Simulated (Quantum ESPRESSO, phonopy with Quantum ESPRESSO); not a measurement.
# Grüneisen parameters and expansion of ZnSe (F-43m), part 7 of 8

Aim: how the vibrations of ZnSe shift with volume, and the expansion that follows.

Quantum ESPRESSO 7.5; DFT PBE, scalar-relativistic, plane waves, GBRV ultrasoft pseudopotentials.

So far. Step 16 (Phonons, V/V0 0.985): The time given is that of the 2 pw.x runs on displaced cells behind this step, not all of which are shown. Step 17 (Self-consistent run, V/V0 1.03): The run ends at a pressure of -1.63 GPa.

## 18. Born charges and dielectric tensor

In a polar crystal the Born charges and ε∞ give the long-range dipole term that a finite supercell misses.

The input, ph.in:

```
phonons
&inputph
   prefix = 'x'
   outdir = './tmp'
   fildyn = 'x.dyn'
   tr2_ph = 1.0d-18
   epsil = .true.
/
0.000000000 0.000000000 0.000000000
```

The input, scf.in:

```
&control
   calculation = 'scf'
   prefix = 'x'
   outdir = './tmp'
   pseudo_dir = './pseudo'
   tprnfor = .true.
   tstress = .true.
/
&system
   ibrav = 0
   nat = 2
   ntyp = 2
   ecutwfc = 45.0
   ecutrho = 270.0
   occupations = 'fixed'
   nbnd = 15
/
&electrons
   conv_thr = 1.0d-12
   mixing_beta = 0.7
   electron_maxstep = 100
/
ATOMIC_SPECIES
 Zn     65.3800  Zn.upf
 Se     78.9710  Se.upf
CELL_PARAMETERS angstrom
     0.000000000    2.892901600    2.892901600
     2.892901600    0.000000000    2.892901600
     2.892901600    2.892901600    0.000000000
ATOMIC_POSITIONS crystal
 Zn     0.000000000   0.000000000   0.000000000
 Se     0.250000000   0.250000000   0.250000000
K_POINTS automatic
 8 8 8 0 0 0
```

On the command line:

```bash
$ OMP_NUM_THREADS=1 mpirun -n 8 ph.x -nk 8 -in ph.in > ph.out
```

Log:

```text
[banner, memory and clock lines left out]
Program PHONON v.7.5

     ./tmp/x.save/

     IMPORTANT: XC functional enforced from input :
     Exchange-correlation= PBE
                           (   1   4   3   4   0   0   0)
     Any further DFT definition will be discarded
     Please, verify this is what you really want

     G-vector sticks info

     Reading collected, re-writing distributed wavefunctions in ./tmp/

     Number and degeneracy of irreps per q-point
       N         xq(1)         xq(2)         xq(3)   N irreps
[...]
freq (    1) =       0.098673 [THz] =       3.291373 [cm-1]
     freq (    2) =       0.098673 [THz] =       3.291373 [cm-1]
     freq (    3) =       0.098673 [THz] =       3.291373 [cm-1]
     freq (    4) =       5.573397 [THz] =     185.908525 [cm-1]
     freq (    5) =       5.573397 [THz] =     185.908525 [cm-1]
     freq (    6) =       5.573397 [THz] =     185.908525 [cm-1]
 **************************************************************************

     Mode symmetry, T_d (-43m)  point group:

     freq (   1-   3) =          3.3  [cm-1]   --> T_2  G_15 P_4   I+R
     freq (   4-   6) =        185.9  [cm-1]   --> T_2  G_15 P_4   I+R
```

Run time: 3.2 min. Hardware: 8 MPI ranks of Arm Neoverse N1, shared host; 26 min of CPU time.

The Born charges sum to zero within 0.049 e; the rest is removed before use. Acoustic frequencies in this log differ from zero by the error of the sum rule, which ph.x does not impose.

## 19. A displaced supercell

One atom (for the harmonic constants) or a pair of atoms (for the cubic ones) is moved by a few hundredths of an ångström; the forces on all atoms give a column of force constants. The threshold is tight because the forces are small.

System of this step: ZnSe. Symmetry: Cm, No. 8, monoclinic system. The conventional cell has a = 14.172 Å, b = 8.182 Å, c = 8.182 Å, α = 90.00°, β = 125.26°, γ = 90.00°. Nearest to Zn lie 4 Se at 2.49 to 2.52 Å. Zn has 4 Se at 2.51 Å nearest. Nearest to Zn lie 4 Se at 2.51 Å. Nearest to Zn lie 4 Se at 2.51 Å. Farther neighbours and most contacts between anions are not listed.

The input, disp-00001.in:

```
&control
   calculation = 'scf'
   prefix = 'x'
   outdir = './tmp'
   pseudo_dir = './pseudo'
   tprnfor = .true.
   disk_io = 'none'
/
&system
   ibrav = 0
   nat = 16
   ntyp = 2
   ecutwfc = 45.0
   ecutrho = 270.0
   occupations = 'fixed'
   nbnd = 106
/
&electrons
   conv_thr = 1.0d-11
   mixing_beta = 0.7
   electron_maxstep = 100
/
ATOMIC_SPECIES
 Zn     65.3800  Zn.upf
 Se     78.9710  Se.upf
CELL_PARAMETERS angstrom
     0.000000000    5.785803200    5.785803200
     5.785803200    0.000000000    5.785803200
     5.785803200    5.785803200    0.000000000
ATOMIC_POSITIONS crystal
 Zn     0.002444282   0.000000000   0.000000000
 Zn     0.500000000   0.000000000   0.000000000
 Zn     0.000000000   0.500000000   0.000000000
 Zn     0.500000000   0.500000000   0.000000000
 Zn     0.000000000   0.000000000   0.500000000
 Zn     0.500000000   0.000000000   0.500000000
 Zn     0.000000000   0.500000000   0.500000000
 Zn     0.500000000   0.500000000   0.500000000
 Se     0.125000000   0.125000000   0.125000000
 Se     0.625000000   0.125000000   0.125000000
 Se     0.125000000   0.625000000   0.125000000
 Se     0.625000000   0.625000000   0.125000000
 Se     0.125000000   0.125000000   0.625000000
 Se     0.625000000   0.125000000   0.625000000
 Se     0.125000000   0.625000000   0.625000000
 Se     0.625000000   0.625000000   0.625000000
K_POINTS automatic
 3 3 3 0 0 0
```

On the command line:

```bash
$ OMP_NUM_THREADS=1 mpirun -n 4 pw.x -nk 4 -in disp-00001.in > disp-00001.out
```

Log:

```text
[banner, memory and clock lines left out]
Program PWSCF v.7.5

     Message from routine setup:
     using ibrav=0 with symmetry is DISCOURAGED, use correct ibrav instead

     G-vector sticks info

     bravais-lattice index     =            0
     lattice parameter (alat)  =      15.4624  a.u.
     unit-cell volume          =    2614.0721 (a.u.)^3
     number of atoms/cell      =           16
     number of atomic types    =            2
     number of electrons       =       208.00
[...]
atom    1 type  1   force =    -0.00012908   -0.00283858   -0.00283858
     atom    2 type  1   force =     0.00000560    0.00053960    0.00053960
     atom    3 type  1   force =     0.00027964   -0.00037776    0.00026047
[...]
atom   15 type  2   force =    -0.00002247    0.00000538    0.00000538
     atom   16 type  2   force =     0.00002223    0.00000585    0.00000585

     Total force =     0.005025     Total SCF correction =     0.000001
     Message from routine punch:
     Nothing written, as per user request (disk_io='none')
[key lines of the parts left out:]
!    total energy              =   -4042.07328162 Ry
convergence has been achieved in  15 iterations
```

Elapsed: 7.7 min, on 4 MPI ranks; 31 min of CPU time.

## 20. Phonons, V/V0 1.03

This step: DFT PBE, scalar-relativistic, plane waves, GBRV ultrasoft pseudopotentials (phonopy with Quantum ESPRESSO 4.10.0 / 7.5).

Elapsed: 8.1 min, on 8 threads.

No mode is imaginary beyond numerical noise along the path. The highest zone-centre mode (no LO–TO term) moved by -5.1 % for a volume change of +3.0 %.

The time given is that of the 2 pw.x runs on displaced cells behind this step, not all of which are shown.

## 21. Ground state at this cell, V/V0 0.97

A tight ground state at this cell gives the energy and pressure of this member.

This step: DFT PBE, scalar-relativistic, plane waves, GBRV ultrasoft pseudopotentials (Quantum ESPRESSO 7.5).

System of this step: ZnSe. Symmetry: F-43m, No. 216, cubic system. The conventional cell has a = 5.671 Å, b = 5.671 Å, c = 5.671 Å, α = 90.00°, β = 90.00°, γ = 90.00°. Nearest to Zn lie 4 Se at 2.46 Å. Se has 4 Zn at 2.46 Å nearest. Farther neighbours and most contacts between anions are not listed.

Edit scf.in of step 18 so:

```diff
@@ -26,5 +26,5 @@
 CELL_PARAMETERS angstrom
-     0.000000000    2.892901600    2.892901600
-     2.892901600    0.000000000    2.892901600
-     2.892901600    2.892901600    0.000000000
+     0.000000000    2.835601287    2.835601287
+     2.835601287    0.000000000    2.835601287
+     2.835601287    2.835601287    0.000000000
 ATOMIC_POSITIONS crystal
```

On the command line:

```bash
$ OMP_NUM_THREADS=1 mpirun -n 8 pw.x -nk 8 -in scf.in > scf.out
```

Log:

```text
[banner, memory and clock lines left out]
Program PWSCF v.7.5

     Message from routine setup:
     using ibrav=0 with symmetry is DISCOURAGED, use correct ibrav instead

     G-vector sticks info

     bravais-lattice index     =            0
     lattice parameter (alat)  =       7.5781  a.u.
     unit-cell volume          =     307.7245 (a.u.)^3
     number of atoms/cell      =            2
     number of atomic types    =            2
     number of electrons       =        26.00
[...]
atom    2 type  2   force =     0.00000000    0.00000000    0.00000000

     Total force =     0.000000     Total SCF correction =     0.000000

     Computing stress (Cartesian axis) and pressure

          total   stress  (Ry/bohr**3)                   (kbar)     P=       18.21
   0.00012378   0.00000000   0.00000000           18.21        0.00        0.00
   0.00000000   0.00012378  -0.00000000            0.00       18.21       -0.00
   0.00000000  -0.00000000   0.00012378            0.00       -0.00       18.21

     XML data file, charge density, pseudopotentials, collected wavefunctions
[key lines of the parts left out:]
!    total energy              =    -505.25917130 Ry
convergence has been achieved in  10 iterations
```

Elapsed: 7.4 s, on 8 MPI ranks.

The run ends at a pressure of 1.82 GPa.

## 22. Zone-centre response

In a polar crystal the Born charges and ε∞ give the long-range dipole term that a finite supercell misses.

ph.in is that of step 18.

scf.in is that of step 21.

On the command line:

```bash
$ OMP_NUM_THREADS=1 mpirun -n 8 ph.x -nk 8 -in ph.in > ph.out
```

Log:

```text
[banner, memory and clock lines left out]
Program PHONON v.7.5

     ./tmp/x.save/

     IMPORTANT: XC functional enforced from input :
     Exchange-correlation= PBE
                           (   1   4   3   4   0   0   0)
     Any further DFT definition will be discarded
     Please, verify this is what you really want

     G-vector sticks info

     Reading collected, re-writing distributed wavefunctions in ./tmp/

     Number and degeneracy of irreps per q-point
       N         xq(1)         xq(2)         xq(3)   N irreps
[...]
freq (    1) =      -0.020426 [THz] =      -0.681343 [cm-1]
     freq (    2) =      -0.020426 [THz] =      -0.681343 [cm-1]
     freq (    3) =      -0.020426 [THz] =      -0.681343 [cm-1]
     freq (    4) =       6.188951 [THz] =     206.441177 [cm-1]
     freq (    5) =       6.188951 [THz] =     206.441177 [cm-1]
     freq (    6) =       6.188951 [THz] =     206.441177 [cm-1]
 **************************************************************************

     Mode symmetry, T_d (-43m)  point group:

     freq (   1-   3) =         -0.7  [cm-1]   --> T_2  G_15 P_4   I+R
     freq (   4-   6) =        206.4  [cm-1]   --> T_2  G_15 P_4   I+R
```

The job ended after 3 min (8 MPI ranks; 24 min of CPU time).

The Born charges sum to zero within 0.045 e; the rest is removed before use. Acoustic frequencies in this log differ from zero by the error of the sum rule, which ph.x does not impose.

## 23. A displaced supercell

One atom (for the harmonic constants) or a pair of atoms (for the cubic ones) is moved by a few hundredths of an ångström; the forces on all atoms give a column of force constants. The threshold is tight because the forces are small.

System of this step: ZnSe. It takes space group Cm (No. 8, monoclinic). The conventional cell has a = 13.892 Å, b = 8.020 Å, c = 8.020 Å, α = 90.00°, β = 125.26°, γ = 90.00°. Nearest to Zn lie 4 Se at 2.44 to 2.47 Å. Nearest to Zn lie 4 Se at 2.46 Å. Zn has 4 Se at 2.46 Å nearest. Nearest to Zn lie 4 Se at 2.46 Å. Farther neighbours and most contacts between anions are not listed.

Edit disp-00001.in of step 19 so:

```diff
@@ -26,7 +26,7 @@
 CELL_PARAMETERS angstrom
-     0.000000000    5.785803200    5.785803200
-     5.785803200    0.000000000    5.785803200
-     5.785803200    5.785803200    0.000000000
+     0.000000000    5.671202575    5.671202575
+     5.671202575    0.000000000    5.671202575
+     5.671202575    5.671202575    0.000000000
 ATOMIC_POSITIONS crystal
- Zn     0.002444282   0.000000000   0.000000000
+ Zn     0.002493675   0.000000000   0.000000000
  Zn     0.500000000   0.000000000   0.000000000
```

On the command line:

```bash
$ OMP_NUM_THREADS=1 mpirun -n 4 pw.x -nk 4 -in disp-00001.in > disp-00001.out
```

Log:

```text
[banner, memory and clock lines left out]
Program PWSCF v.7.5

     Message from routine setup:
     using ibrav=0 with symmetry is DISCOURAGED, use correct ibrav instead

     G-vector sticks info

     bravais-lattice index     =            0
     lattice parameter (alat)  =      15.1562  a.u.
     unit-cell volume          =    2461.7961 (a.u.)^3
     number of atoms/cell      =           16
     number of atomic types    =            2
     number of electrons       =       208.00
[...]
atom    1 type  1   force =    -0.00016116   -0.00346852   -0.00346852
     atom    2 type  1   force =     0.00000397    0.00055187    0.00055187
     atom    3 type  1   force =     0.00028315   -0.00037332    0.00027027
[...]
atom   15 type  2   force =    -0.00002636    0.00000419    0.00000419
     atom   16 type  2   force =     0.00002564    0.00000448    0.00000448

     Total force =     0.006233     Total SCF correction =     0.000007
     Message from routine punch:
     Nothing written, as per user request (disk_io='none')
[key lines of the parts left out:]
!    total energy              =   -4042.07021469 Ry
convergence has been achieved in  13 iterations
```

It took 6.7 min on 4 MPI ranks.

## 24. Phonons, V/V0 0.97

This step: DFT PBE, scalar-relativistic, plane waves, GBRV ultrasoft pseudopotentials (phonopy with Quantum ESPRESSO 4.10.0 / 7.5).

Run time: 6.7 min. Hardware: 8 threads; 53 min of CPU time.

Phonopy, LO-TO term from ph.x's tensors. The phonon branches at the labelled points (cm⁻¹):

```csv
point,branch 1,branch 2,branch 3,branch 4,branch 5,branch 6
Γ,0,0,0,206,206,243
X,65,65,192,199,212,212
U,62,101,172,190,211,223
jump to K,62,101,172,190,211,223
Γ,0,0,0,206,206,243
L,51,51,168,209,209,213
W,79,100,172,181,217,221
X,65,65,192,199,212,212
```

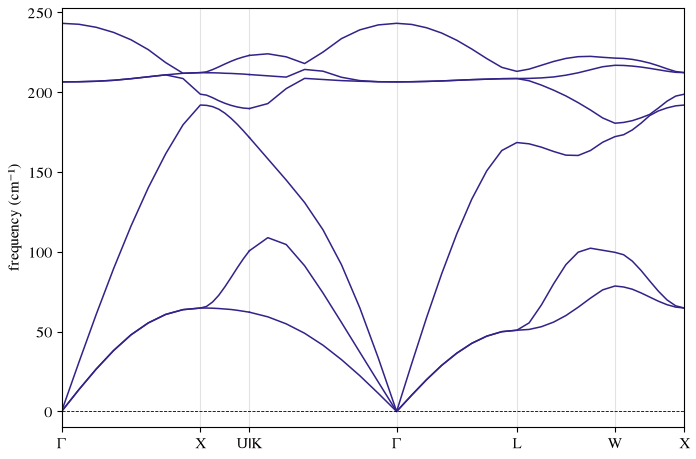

Phonon branches along the path.

No mode is imaginary beyond numerical noise along the path. The highest zone-centre mode (no LO–TO term) moved by +5.4 % for a volume change of -3.0 %.

The time given is that of the 2 pw.x runs on displaced cells behind this step, not all of which are shown.

## 25. Self-consistent run, V/V0 1.045

A tight ground state at this cell gives the energy and pressure of this member.

This step: DFT PBE, scalar-relativistic, plane waves, GBRV ultrasoft pseudopotentials (Quantum ESPRESSO 7.5).

System of this step: ZnSe. Symmetry: F-43m, No. 216, cubic system. The conventional cell has a = 5.814 Å, b = 5.814 Å, c = 5.814 Å, α = 90.00°, β = 90.00°, γ = 90.00°. Nearest to Zn lie 4 Se at 2.52 Å. Se has 4 Zn at 2.52 Å nearest. Farther neighbours and most contacts between anions are not listed.

Edit scf.in of step 22 so:

```diff
@@ -26,5 +26,5 @@
 CELL_PARAMETERS angstrom
-     0.000000000    2.835601287    2.835601287
-     2.835601287    0.000000000    2.835601287
-     2.835601287    2.835601287    0.000000000
+     0.000000000    2.906877187    2.906877187
+     2.906877187    0.000000000    2.906877187
+     2.906877187    2.906877187    0.000000000
 ATOMIC_POSITIONS crystal
```

On the command line:

```bash
$ OMP_NUM_THREADS=1 mpirun -n 8 pw.x -nk 8 -in scf.in > scf.out
```

Log:

```text
[banner, memory and clock lines left out]
Program PWSCF v.7.5

     Message from routine setup:
     using ibrav=0 with symmetry is DISCOURAGED, use correct ibrav instead

     G-vector sticks info

     bravais-lattice index     =            0
     lattice parameter (alat)  =       7.7686  a.u.
     unit-cell volume          =     331.5176 (a.u.)^3
     number of atoms/cell      =            2
     number of atomic types    =            2
     number of electrons       =        26.00
[...]
atom    2 type  2   force =    -0.00000000   -0.00000000    0.00000000

     Total force =     0.000000     Total SCF correction =     0.000000

     Computing stress (Cartesian axis) and pressure

          total   stress  (Ry/bohr**3)                   (kbar)     P=      -23.33
  -0.00015857   0.00000000   0.00000000          -23.33        0.00        0.00
   0.00000000  -0.00015857   0.00000000            0.00      -23.33        0.00
   0.00000000   0.00000000  -0.00015857            0.00        0.00      -23.33

     XML data file, charge density, pseudopotentials, collected wavefunctions
[key lines of the parts left out:]
!    total energy              =    -505.25896577 Ry
convergence has been achieved in  11 iterations
```

It took 8.1 s on 8 MPI ranks.

The run ends at a pressure of -2.33 GPa.

## 26. Born charges and dielectric tensor

In a polar crystal the Born charges and ε∞ give the long-range dipole term that a finite supercell misses.

ph.in is that of step 22.

scf.in is that of step 25.

On the command line:

```bash
$ OMP_NUM_THREADS=1 mpirun -n 8 ph.x -nk 8 -in ph.in > ph.out
```

Log:

```text
[banner, memory and clock lines left out]
Program PHONON v.7.5

     ./tmp/x.save/

     IMPORTANT: XC functional enforced from input :
     Exchange-correlation= PBE
                           (   1   4   3   4   0   0   0)
     Any further DFT definition will be discarded
     Please, verify this is what you really want

     G-vector sticks info

     Reading collected, re-writing distributed wavefunctions in ./tmp/

     Number and degeneracy of irreps per q-point
       N         xq(1)         xq(2)         xq(3)   N irreps
[...]
freq (    1) =      -0.028996 [THz] =      -0.967197 [cm-1]
     freq (    2) =      -0.028996 [THz] =      -0.967197 [cm-1]
     freq (    3) =      -0.028996 [THz] =      -0.967197 [cm-1]
     freq (    4) =       5.426926 [THz] =     181.022779 [cm-1]
     freq (    5) =       5.426926 [THz] =     181.022779 [cm-1]
     freq (    6) =       5.426926 [THz] =     181.022779 [cm-1]
 **************************************************************************

     Mode symmetry, T_d (-43m)  point group:

     freq (   1-   3) =         -1.0  [cm-1]   --> T_2  G_15 P_4   I+R
     freq (   4-   6) =        181.0  [cm-1]   --> T_2  G_15 P_4   I+R
```

Wall time 3.3 min (8 MPI ranks).

The Born charges sum to zero within 0.050 e; the rest is removed before use. Acoustic frequencies in this log differ from zero by the error of the sum rule, which ph.x does not impose.

## 27. Forces on a displaced cell

One atom (for the harmonic constants) or a pair of atoms (for the cubic ones) is moved by a few hundredths of an ångström; the forces on all atoms give a column of force constants. The threshold is tight because the forces are small.

System of this step: ZnSe. Symmetry: Cm, No. 8, monoclinic system. The conventional cell has a = 14.241 Å, b = 8.222 Å, c = 8.222 Å, α = 90.00°, β = 125.26°, γ = 90.00°. Nearest to Zn lie 4 Se at 2.50 to 2.53 Å. Nearest to Zn lie 4 Se at 2.52 Å. Zn has 4 Se at 2.52 Å nearest. Farther neighbours and most contacts between anions are not listed.

Edit disp-00001.in of step 23 so:

```diff
@@ -26,7 +26,7 @@
 CELL_PARAMETERS angstrom
-     0.000000000    5.671202575    5.671202575
-     5.671202575    0.000000000    5.671202575
-     5.671202575    5.671202575    0.000000000
+     0.000000000    5.813754374    5.813754374
+     5.813754374    0.000000000    5.813754374
+     5.813754374    5.813754374    0.000000000
 ATOMIC_POSITIONS crystal
- Zn     0.002493675   0.000000000   0.000000000
+ Zn     0.002432531   0.000000000   0.000000000
  Zn     0.500000000   0.000000000   0.000000000
```

On the command line:

```bash
$ OMP_NUM_THREADS=1 mpirun -n 4 pw.x -nk 4 -in disp-00001.in > disp-00001.out
```

Log:

```text
[banner, memory and clock lines left out]
Program PWSCF v.7.5

     Message from routine setup:
     using ibrav=0 with symmetry is DISCOURAGED, use correct ibrav instead

     G-vector sticks info

     bravais-lattice index     =            0
     lattice parameter (alat)  =      15.5371  a.u.
     unit-cell volume          =    2652.1412 (a.u.)^3
     number of atoms/cell      =           16
     number of atomic types    =            2
     number of electrons       =       208.00
[...]
atom    1 type  1   force =    -0.00012202   -0.00270099   -0.00270099
     atom    2 type  1   force =     0.00000533    0.00053633    0.00053633
     atom    3 type  1   force =     0.00027860   -0.00037826    0.00025787
[...]
atom   15 type  2   force =    -0.00002163    0.00000563    0.00000563
     atom   16 type  2   force =     0.00002096    0.00000566    0.00000566

     Total force =     0.004766     Total SCF correction =     0.000004
     Message from routine punch:
     Nothing written, as per user request (disk_io='none')
[key lines of the parts left out:]
!    total energy              =   -4042.06883934 Ry
convergence has been achieved in  15 iterations
```

Run time: 8.1 min. Hardware: 4 MPI ranks.

## 28. Phonons, V/V0 1.045

This step: DFT PBE, scalar-relativistic, plane waves, GBRV ultrasoft pseudopotentials (phonopy with Quantum ESPRESSO 4.10.0 / 7.5).

It took 8.2 min on 8 threads; 65 min of CPU time.

No mode is imaginary beyond numerical noise along the path. The highest zone-centre mode (no LO–TO term) moved by -7.6 % for a volume change of +4.5 %.

The time given is that of the 2 pw.x runs on displaced cells behind this step, not all of which are shown.

(Continued in part 8 of 8.)

[Logs are printed without paths, hosts, clocks, repeated set-up lines and the standing remarks that a program may print on its own settings, such as how far it seeks lower states.]

[Hosts, paths, dates, database ids (printed as entryN), source tags and the programs' standing remarks are cut or masked in the printed files.]

[A step with changed settings may run another functional than the one named; its input shows which.]

[Pressures of single members of a volume series are the stress at the run's cutoff; with an incomplete basis they can lie off −dE/dV of the same runs, and they are not shown converged.]
